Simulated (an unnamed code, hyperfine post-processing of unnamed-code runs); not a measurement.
## 39K NMR of paramagnetic KCrO2

How far does Cr shift the 39K and 17O resonances of KCrO2 at 330 K?

Main program and level: unnamed code; DFT, PBEsol+U, plane-wave PAW, default files (PAW set soft_2), collinear spin, scalar-relativistic.

In doubt: where a d or f shell is part filled, a hybrid can land on a higher state (unnamed code), so the values of those runs are not to be relied on.

## Step 1: Set-up

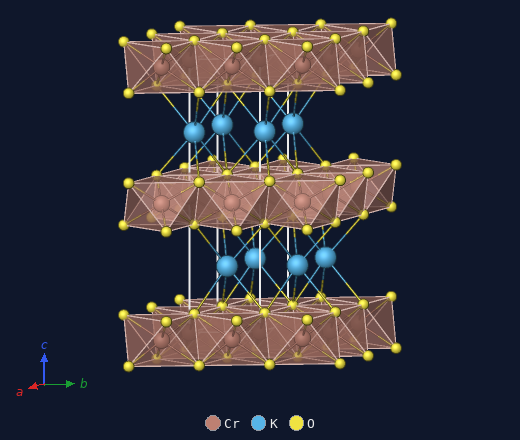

Start, viewed slightly off an axis; chromium pink, potassium blue, oxygen yellow. 2×2×1 cells are drawn. Some periodic images of atoms are drawn too.

The cell is a computed entry of the Materials Project; it need not be the form that is stable at ambient conditions. The atoms were relaxed beforehand at this level of theory at fixed cell, with all moments parallel.

## Step 2: All moments parallel

With all Cr moments parallel, the spin density at each nucleus is that of the fully magnetised paramagnet. A Hubbard U holds the open shell closer to the ion than the plain functional does, which changes how much spin reaches the ligands.

Contents of input.yaml:

```yaml
crystal:
  lattice:
    - [3.0601544397, 0.0, 0.0]
    - [-1.5300772198, 2.6501714843, 0.0]
    - [0.0, 0.0, 11.86256845]
  atoms:
    - { symbol: Cr, position: [0.0, 0.0, 0.0], spin: 3.0 }
    - { symbol: Cr, position: [0.0, 0.0, 0.5], spin: 3.0 }
    - { symbol: K, position: [0.6666666667, 0.3333333333, 0.75] }
    - { symbol: K, position: [0.3333333333, 0.6666666667, 0.25] }
    - { symbol: O, position: [0.3333333333, 0.6666666667, 0.5854178818] }
    - { symbol: O, position: [0.6666666667, 0.3333333333, 0.4145821182] }
    - { symbol: O, position: [0.6666666667, 0.3333333333, 0.0854178818] }
    - { symbol: O, position: [0.3333333333, 0.6666666667, 0.9145821182] }
magnetization:
  spin_polarized: true
kpoints:
  mp_grid: { grid: [8, 8, 2] }
scf:
  lower_state_search: "off"
  occupations: { method: fermi_dirac, width: 0.02 }
hamiltonian:
  xc: pbesol
  hubbard: [{ species: Cr, l: d, u_eff: 3.7 }]
output:
  efg:
    contact_densities: true
    quadrupole_moments_barn: { Cr: -0.15, K: 0.0603, O: -0.02558 }
  forces: false
  write_density: true
  write_potential: true
  elf: true
  volumetric_format: npy
```

On the command line:

```bash
> dft run input.yaml --threads 4 --pin off --max-ram 8192MiB --backend cpu --events-out ev --progress --plain --runs-dir out
```

Numbers of over 12 decimals in the logs are rounded to 6 here.

Output:

```text
[a pick of lines, long numbers rounded; other set-up, energy and force rows are left out]
Functional definition: PBEsol
Crystal: 8 atoms, lattice volume = 96.205 Å³
Basis set: ecut = 420 eV, 1863 PW (Γ)
Symmetry: 24 space group operations
Magnetic group: BNS 194.263 (UNI 1493), of the structure as read, at distance tolerance 4.6e-5 Å
k-points: 20 of 128
Functional: x = pbesol(κ = 0.804, μ = 0.123457), c = pbesol(β = 0.046)
SCF iter   1: F=—  HF=-11975.110949 eV  |F-HF|=—  |Δ(HF+E_count)|=         —  Δρ=6.18e-2 (↑6.18e-2 ↓5.63e-2)  dr2=2.91e1  dr2_m=3.86e-1  M=5.126 μB ∫|m|=6.102 μB  β_m=0.30  ethr=3.10e-3  ⟨swp⟩=8.6  Hψ=7992  notcnv=0
preconditioner: auto → Kerker (q_TF=auto, 2.587 Å⁻¹)  [metal: Δε(μ)=0.009 eV  Ē_g=12.572 eV  σ=0.020 eV  W_gap=0.11  n_scr=26 (ndim 8)  ℏωp=26.8 eV  f_vac=0.000  D(μ)=12.65/eV (n_scr^D=204)]
SCF iter   2: F=—  HF=-11974.181926 eV  |F-HF|=—  |Δ(HF+E_count)|=   9.29e-1  Δρ=4.05e-2 (↑4.05e-2 ↓3.78e-2)  dr2=6.75e0  dr2_m=7.57e-1  M=6.000 μB ∫|m|=6.748 μB  β_m=0.30  ethr=3.10e-3  ⟨swp⟩=3.0  Hψ=3879  notcnv=0  defer=139
preconditioner: auto → Resta (q_TF=auto, 2.587 Å⁻¹)  ε∞=5.6  [insulator: Δε(μ)=0.680 eV  Ē_g=12.502 eV  σ=0.020 eV  W_gap=1.00  n_scr=26 (ndim 8)  ℏωp=26.8 eV  f_vac=0.000  D(μ)=0.00/eV (n_scr^D=0)  ε∞_Penn≈5.6]
SCF iter   3: F=—  HF=-11974.009646 eV  |F-HF|=—  |Δ(HF+E_count)|=   1.72e-1  Δρ=2.96e-2 (↑2.96e-2 ↓2.63e-2)  dr2=2.99e0  dr2_m=4.41e-1  M=6.000 μB ∫|m|=6.727 μB  β_m=0.65  ethr=3.10e-3  ⟨swp⟩=2.3  Hψ=2769  notcnv=0  defer=155
SCF iter   4: F=—  HF=-11974.018467 eV  |F-HF|=—  |Δ(HF+E_count)|=   8.82e-3  Δρ=9.16e-3 (↑7.51e-3 ↓9.16e-3)  dr2=3.02e-1  dr2_m=2.26e-3  M=6.000 μB ∫|m|=6.617 μB  β_m=0.59  ethr=3.10e-3  ⟨swp⟩=3.7  Hψ=3686  notcnv=0  defer=146
SCF iter   5: F=—  HF=-11973.954095 eV  |F-HF|=—  |Δ(HF+E_count)|=   6.44e-2  Δρ=4.02e-3 (↑4.02e-3 ↓2.48e-3)  dr2=5.82e-2  dr2_m=4.81e-3  M=6.000 μB ∫|m|=6.563 μB  β_m=0.67  ethr=4.31e-4  ⟨swp⟩=3.2  Hψ=3038  notcnv=0  defer=143
SCF iter   6: F=—  HF=-11973.945545 eV  |F-HF|=—  |Δ(HF+E_count)|=   8.55e-3  Δρ=3.06e-3 (↑1.78e-3 ↓3.06e-3)  dr2=2.45e-2  dr2_m=6.43e-4  M=6.000 μB ∫|m|=6.554 μB  β_m=0.77  ethr=8.32e-5  ⟨swp⟩=2.9  Hψ=2778  notcnv=0  defer=145
SCF iter   7: F=—  HF=-11973.941354 eV  |F-HF|=—  |Δ(HF+E_count)|=   4.19e-3  Δρ=8.24e-4 (↑8.24e-4 ↓5.96e-4)  dr2=1.40e-3  dr2_m=2.31e-5  M=6.000 μB ∫|m|=6.513 μB  β_m=0.78  ethr=3.50e-5  ⟨swp⟩=3.8  Hψ=3360  notcnv=0  defer=139
SCF iter   8: F=—  HF=-11973.941228 eV  |F-HF|=—  |Δ(HF+E_count)|=   1.26e-4  Δρ=2.31e-4 (↑2.31e-4 ↓1.83e-4)  dr2=1.23e-4  dr2_m=2.65e-6  M=6.000 μB ∫|m|=6.515 μB  β_m=0.89  ethr=1.99e-6  ⟨swp⟩=2.1  Hψ=2690  notcnv=0  defer=140
SCF iter   9: F=—  HF=-11973.941264 eV  |F-HF|=—  |Δ(HF+E_count)|=   3.58e-5  Δρ=6.09e-5 (↑6.09e-5 ↓2.82e-5)  dr2=7.28e-6  dr2_m=6.76e-7  M=6.000 μB ∫|m|=6.514 μB  β_m=0.94  ethr=1.76e-7  ⟨swp⟩=2.0  Hψ=2514  notcnv=0  defer=140
SCF iter  10: F=—  HF=-11973.941248 eV  |F-HF|=—  |Δ(HF+E_count)|=   1.59e-5  Δρ=1.29e-5 (↑1.29e-5 ↓9.02e-6)  dr2=4.12e-7  dr2_m=9.57e-9  M=6.000 μB ∫|m|=6.514 μB  β_m=0.97  ethr=1.04e-8  ⟨swp⟩=2.4  Hψ=2976  notcnv=0  defer=140
iter 11 met the thresholds in force, and the SCF goes on: an eigenvalue changes by 0.09 meV, over its tolerance of 0.06 meV (output.eigenvalues, Limitations)
SCF iter  11: F=-11973.941248 eV  HF=-11973.941248 eV  |F-HF|=8.51e-9  |Δ(HF+E_count)|=   9.19e-8  Δρ=2.38e-6 (↑2.38e-6 ↓1.70e-6)  dr2=1.71e-8  dr2_m=2.87e-10  M=6.000 μB ∫|m|=6.514 μB  β_m=0.96  ethr=1.43e-10  ⟨swp⟩=10.2  Hψ=6446  notcnv=0
iter 12 met the thresholds in force, and the SCF goes on: an eigenvalue changes by 0.11 meV, over its tolerance of 0.06 meV (output.eigenvalues, Limitations)
SCF iter  12: F=-11973.941248 eV  HF=-11973.941248 eV  |F-HF|=1.53e-9  |Δ(HF+E_count)|=  7.11e-10  Δρ=7.30e-7 (↑7.30e-7 ↓6.65e-7)  dr2=2.30e-9  dr2_m=3.21e-11  M=6.000 μB ∫|m|=6.514 μB  β_m=1.00  ethr=2.44e-11  ⟨swp⟩=1.0  Hψ=4639  notcnv=0
SCF iter  13: F=-11973.941248 eV  HF=-11973.941248 eV  |F-HF|=2.36e-8  |Δ(HF+E_count)|=   4.90e-9  Δρ=3.07e-6 (↑3.07e-6 ↓1.54e-6)  dr2=2.47e-8  dr2_m=5.68e-10  M=6.000 μB ∫|m|=6.514 μB  ethr=3.29e-12  ⟨swp⟩=1.0  Hψ=5098  notcnv=0
SCF 1 converged in 13 iterations: F = -11973.941248 eV  dr2 = 2.47e-8
SCF converged after 13 iterations
an eigenvalue changed by more than its tolerance at an iteration that met the thresholds in force, so the SCF went on 2 times, its first undamped step at iteration 12: the last check found none over its tolerance
Magnetization: 6.0000 μB (38.0000 up, 32.0000 down)
Absolute magnetization: 6.5161 μB (∫|ρ↑−ρ↓|, with the PAW one-centre terms)
Per-site moments (μB) at R_I (Å): [(2.536538, 0.840148), (2.536538, 0.840148), (0.000392446, 1.086156), (0.000392446, 1.086156), (-0.048249, 0.840148), (-0.048249, 0.840148), (-0.048249, 0.840148), (-0.048249, 0.840148)]
Free energy (F): -11973.941248 eV
Fermi energy:    11.337446 eV
--- PAW observables at the nuclei: V_zz in 10²¹ V/m², potentials from the cell's mean, atoms counted from 1 ---
  atom   1  Cr V_zz =    +1.439852   η = 0.0000   by run symmetry: allowed   C_q = -5.2223 MHz
            electrostatic potential = -2858.443483 V   contact ρ = 76139.099630 e/Å³   contact ρ_s (e/Å³): all electrons -1.535872, valence +4.244827
  atom   2  Cr V_zz =    +1.439852   η = 0.0000   by run symmetry: allowed   C_q = -5.2223 MHz
            electrostatic potential = -2858.443483 V   contact ρ = 76139.099630 e/Å³   contact ρ_s (e/Å³): all electrons -1.535872, valence +4.244827
  atom   3  K  V_zz =    -7.159131   η = 0.0000   by run symmetry: allowed   C_q = -10.4384 MHz
            electrostatic potential = -2069.347743 V   contact ρ = 34666.638319 e/Å³   contact ρ_s (e/Å³): all electrons +0.042395, valence +0.040181
  atom   4  K  V_zz =    -7.159131   η = 0.0000   by run symmetry: allowed   C_q = -10.4384 MHz
            electrostatic potential = -2069.347743 V   contact ρ = 34666.638319 e/Å³   contact ρ_s (e/Å³): all electrons +0.042395, valence +0.040181
  atom   5  O  V_zz =    -2.126915   η = 0.0000   by run symmetry: allowed   C_q = +1.3155 MHz
            electrostatic potential = -625.039756 V   contact ρ = 2143.047434 e/Å³   contact ρ_s (e/Å³): all electrons -0.232805, valence -0.321380
  atom   6  O  V_zz =    -2.126915   η = 0.0000   by run symmetry: allowed   C_q = +1.3155 MHz
            electrostatic potential = -625.039756 V   contact ρ = 2143.047434 e/Å³   contact ρ_s (e/Å³): all electrons -0.232805, valence -0.321380
  atom   7  O  V_zz =    -2.126915   η = 0.0000   by run symmetry: allowed   C_q = +1.3155 MHz
            electrostatic potential = -625.039756 V   contact ρ = 2143.047434 e/Å³   contact ρ_s (e/Å³): all electrons -0.232805, valence -0.321380
  atom   8  O  V_zz =    -2.126915   η = 0.0000   by run symmetry: allowed   C_q = +1.3155 MHz
            electrostatic potential = -625.039756 V   contact ρ = 2143.047434 e/Å³   contact ρ_s (e/Å³): all electrons -0.232805, valence -0.321380
--- Band table (eV; the first three rows and the last of 40) ---
  k-point 0 ↑: bands = ["-62.1091", "-62.1083", "-33.5427", "-33.5427", "-33.4885", "-33.4885", "-33.4885", "-33.4885", "-19.7677", "-19.7596", "-8.2561", "-8.0328", "-6.9814", "-6.6117", "-2.9210", "-2.6691", "-2.3080", "-2.3080", "-2.3069", "-2.3069", "4.2189", "4.7009", "5.6995", "5.6995", "5.7111", "5.7111", "7.9340", "8.0512", "8.0512", "8.0606", "8.0606", "8.7957", "8.8352", "8.8352", "8.8374", "8.8374", "9.6060", "9.7805", "13.7070", "13.7070", "13.7097", "13.7097", "13.7219", "14.2784", "16.0661", "16.7143"]
  k-point 1 ↑: bands = ["-62.1087", "-62.1087", "-33.5427", "-33.5427", "-33.4885", "-33.4885", "-33.4885", "-33.4885", "-19.7638", "-19.7638", "-8.1577", "-8.1577", "-6.7860", "-6.7860", "-2.7932", "-2.7932", "-2.3075", "-2.3075", "-2.3075", "-2.3075", "4.4435", "4.4435", "5.7052", "5.7052", "5.7052", "5.7052", "8.0556", "8.0556", "8.0556", "8.0556", "8.3480", "8.3480", "8.8362", "8.8362", "8.8362", "8.8362", "9.7200", "9.7200", "13.7079", "13.7079", "13.7079", "13.7079", "14.0266", "14.0266", "16.1348", "16.1348"]
  k-point 2 ↑: bands = ["-62.1053", "-62.1047", "-33.5394", "-33.5394", "-33.5084", "-33.5083", "-33.4929", "-33.4929", "-19.7083", "-19.7013", "-8.0960", "-7.8987", "-6.9422", "-6.6415", "-2.8795", "-2.6987", "-2.6274", "-2.6058", "-2.3754", "-2.3746", "4.4776", "4.8234", "5.3613", "5.5045", "5.8678", "5.8856", "7.4410", "7.4756", "7.6185", "7.6350", "8.3669", "8.6489", "8.6546", "8.9359", "9.1269", "9.1270", "9.7566", "9.9512", "13.1618", "13.3929", "13.6363", "13.6659", "14.3636", "14.7700", "16.5679", "17.0533"]
  k-point 19 ↓: bands = ["-59.0105", "-59.0105", "-30.6309", "-30.6309", "-30.5879", "-30.5879", "-30.3997", "-30.3997", "-19.2902", "-19.2902", "-6.9250", "-6.9250", "-6.7930", "-6.7930", "-3.8486", "-3.8486", "-3.3556", "-3.3556", "-2.7662", "-2.7662", "5.7097", "5.7097", "6.0848", "6.0848", "6.5161", "6.5161", "7.3287", "7.3287", "7.6229", "7.6229", "7.8284", "7.8284", "14.1585", "14.1585", "14.7192", "14.7192", "14.7430", "14.7430", "15.2252", "15.2252", "15.3960", "15.3960", "16.3878", "16.3878", "17.6012", "17.6012"]
Occupation matrices written to <dir>
```

Wall time 5.3 s (4 threads of Arm Neoverse V2, shared host); peak memory 0.59 GiB; 19 s of CPU time.

The cell holds 6.00 μB on 2 Cr, so S = 1.50. The contact field is B = (2μ₀/3) μB ρ_s, 7.769 T for 1 e/Å³, and A_iso = γB/(2πS) sums over all ions. The valence part leaves out the polarisation of the shells that the files keep in the core (H has none; for Li and Na most or all inner electrons count as valence):

```
site  atom  atoms in cell                                   links to Cr  field (T)  valence part (T)  A_iso (MHz)
   K     3              2  12 Cr through links of 94° (12) and 162° (6)      0.329             0.312        0.437
   O     5              4                      bonded to 3 Cr at 2.04 Å      -1.81             -2.50         6.96
```

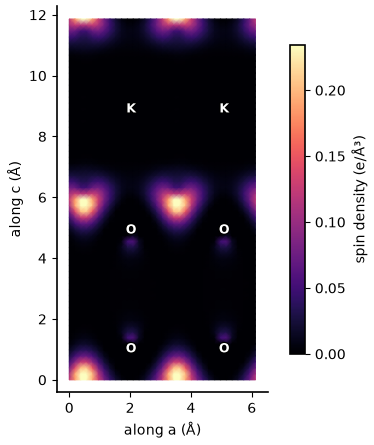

Spin density in the ac plane at fractional y = 0.333, with atoms of K and O within 0.2 Å of it.

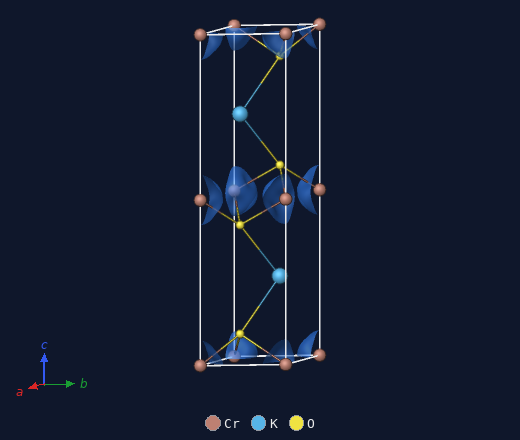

Surface of spin density = 0.33 e/Å³, which holds about 70 % of the integral of its size. Bonds to atoms that aren't drawn are left out.

## Step 3: Reversing single moments

Above the ordering point the moments are not free: their couplings set the Weiss constant, which scales every shift. Reversing one ion measures these couplings, and shows at once how much of each shift that ion sends.

Edit input.yaml of step 2 so:

```diff
@@ -6,4 +6,4 @@
   atoms:
-    - { symbol: Cr, position: [0.0, 0.0, 0.0], spin: 3.0 }
-    - { symbol: Cr, position: [0.0, 0.0, 0.5], spin: 3.0 }
+    - { symbol: Cr, position: [0.0, 0.0, 0.0], spin: -2.5 }
+    - { symbol: Cr, position: [0.0, 0.0, 0.5], spin: 2.5 }
     - { symbol: K, position: [0.6666666667, 0.3333333333, 0.75] }
@@ -29,5 +29 @@
   forces: false
-  write_density: true
-  write_potential: true
-  elf: true
-  volumetric_format: npy
```

Output:

```text
[a pick of lines, long numbers rounded; other set-up, energy and force rows are left out]
[...]
atom   1  Cr V_zz =    +1.442329   η = 0.0000   by run symmetry: allowed   C_q = -5.2313 MHz
[...]
atom   2  Cr V_zz =    +1.442329   η = 0.0000   by run symmetry: allowed   C_q = -5.2313 MHz
[...]
atom   3  K  V_zz =    -7.159445   η = 0.0000   by run symmetry: allowed   C_q = -10.4388 MHz
[...]
atom   4  K  V_zz =    -7.159445   η = 0.0000   by run symmetry: allowed   C_q = -10.4388 MHz
[...]
atom   5  O  V_zz =    -2.125650   η = 0.0000   by run symmetry: allowed   C_q = +1.3148 MHz
[...]
atom   6  O  V_zz =    -2.125650   η = 0.0000   by run symmetry: allowed   C_q = +1.3148 MHz
[...]
atom   7  O  V_zz =    -2.125652   η = 0.0000   by run symmetry: allowed   C_q = +1.3148 MHz
[...]
atom   8  O  V_zz =    -2.125652   η = 0.0000   by run symmetry: allowed   C_q = +1.3148 MHz
[...]
Occupation matrices written to <dir>
```

The job ended after 4.3 s (4 threads; peak memory 0.56 GiB).

The parallel state has -11973.9412 eV at zero smearing. Each flip reverses one ion with all its periodic images. It gives an energy and, by half the change of the contact field, the share of that set of ions in each shift at 330 K (ppm; atoms of one site can get unlike shares):

```
atom reversed  energy (eV)  change (meV)    K            O
          Cr1  -11973.9418          -0.5  559  -6140 / 5.0
```

In mean-field theory Θ = ΔE (S + 1) / (6 S k_B): Θ = -2 K. Couplings between an ion and its own images are missing, and in this cell images lie no farther than 1.2 times the shortest distance between magnetic ions, so couplings that may matter are lost and this Θ is not relied on. Θ = 0 is used for the shifts.

## Step 4: The ladder of functionals

Spin transfer to the ligands hangs on how far the functional delocalises the open shell, so other levels show how much the fields depend on it.

Contact fields (T) with all moments parallel; times on 4 threads of Arm Neoverse V2, shared host. PBE0 ran on a 5×5×2 mesh, against 8×8×2 for the first row.

```
              level  moment (μB)   time       K       O
PBEsol +U Cr 3.7 eV         6.00  5.3 s   0.329   -1.81
  PBEsol +U Cr 1 eV         6.00    5 s   0.453  -0.877
   LDA +U Cr 2.5 eV         6.00  4.3 s   0.414   -1.81
    PBE0 (in doubt)         6.00   20 s  0.0562  -0.885
```

## Step 5: From fields to shifts

The shift is δ = B · g μB (S + 1) / (3 k_B (T − Θ)) with g = 2; at 330 K and Θ = 0 K one tesla gives 3392 ppm. The anisotropy is a sum over point dipoles on the Cr ions, scaled alike; on atoms bound to Cr, spin in their own p shell adds an anisotropy that this leaves out.

```
site  nucleus  δ_iso (ppm)  reduced anisotropy (ppm)  asymmetry
   K      39K         1120                      1550       0.00
   O      17O        -6140                     -1340       0.00
```

The reduced anisotropy is δ_zz − δ_iso, with zz the principal value farthest from δ_iso. The Weiss constant adds its own doubt: exchange couplings from semilocal functionals with a U can miss even their sign, and a Θ lower by 100 K would lower every shift by 23 %.

## Step 6: What came out

| Property | Result |
| --- | --- |
| spin of Cr | 1.50 |
| Weiss constant, mean field (rough, not used) | -2 K |
| 39K contact shift at 330 K, Θ = 0 K | 1120 ppm |
| 17O contact shift at 330 K, Θ = 0 K | -6140 ppm |

At 330 K the Cr moments shift 39K on K by 1120 ppm and 17O on O by -6140 ppm, scaled with a pure Curie law. No measured Weiss constant is at hand, and the one from single flips is too rough to scale with, so the shifts are given for a pure Curie law; each 30 K of Θ would move them by about 9 %. Over the levels shown that keep the moment and carry no mark, the field at K runs from 0.329 T (PBEsol +U Cr 3.7 eV) to 0.453 T (PBEsol +U Cr 1 eV). 2 further runs of this session (trial settings, or flips that did not finish) are not shown. All this holds only well above the ordering temperature and the strongest exchange, neither of which is computed. The orbital (chemical) shift and the pseudocontact shift from g anisotropy are not included. For anions bound to the magnetic ion the point-dipole anisotropy lacks the spin in their own p orbitals, and their lines are broad and relax fast. On O total and valence fields differ by over a quarter of the total (by up to 0.38 times the total); that core part hangs on the functional and on the program's treatment of the cores, and where it exceeds the total neither size nor sign of the shift is settled. The dipole sum is for a spherical crystallite; bulk susceptibility, which broadens real lines, and quadrupolar couplings are left out.

[Logs are printed without paths, hosts, clocks, repeated set-up lines and the standing remarks that a program may print on its own settings, such as how far it seeks lower states.]

[Hosts, paths, dates, database ids (printed as entryN), source tags and the programs' standing remarks are cut or masked in the printed files.]
